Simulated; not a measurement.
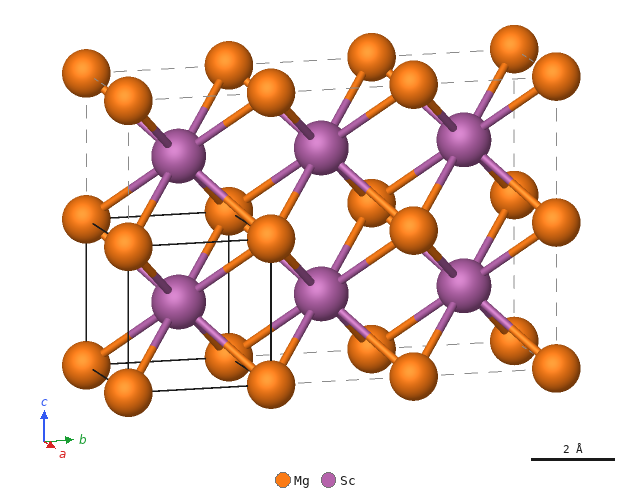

This ball-and-stick model is shown slightly off an axis. Shown are 1×3×2 repeats of the conventional unit cell, one of them outlined in solid lines.

Notes on the structure:

- The structure is one of MgSc.
- The symmetry is that of Pm-3m (No. 221), on a primitive cubic lattice.
- The prototype is caesium chloride (CsCl, B2) type.
- With Z = 1, the cell contains 1 Mg, 1 Sc.
- Each Mg has eight Sc in a cubic arrangement at about 3.1 Å. Each Sc atom is coordinated by eight Mg in a cubic arrangement at about 3.1 Å.
- The bonds build a three-dimensional framework.

Its origin is a structure listed in the Materials Project. Earlier steps of the study may have refined or changed the cell and positions. The program was used for an electronic-structure calculation on it.

Run time: the PBE single point behind this (2 atoms in its input) took 1 s on one thread of Arm Neoverse V1, with a peak memory of 0.28 GiB. The host was shared with other jobs. The program was a development build.
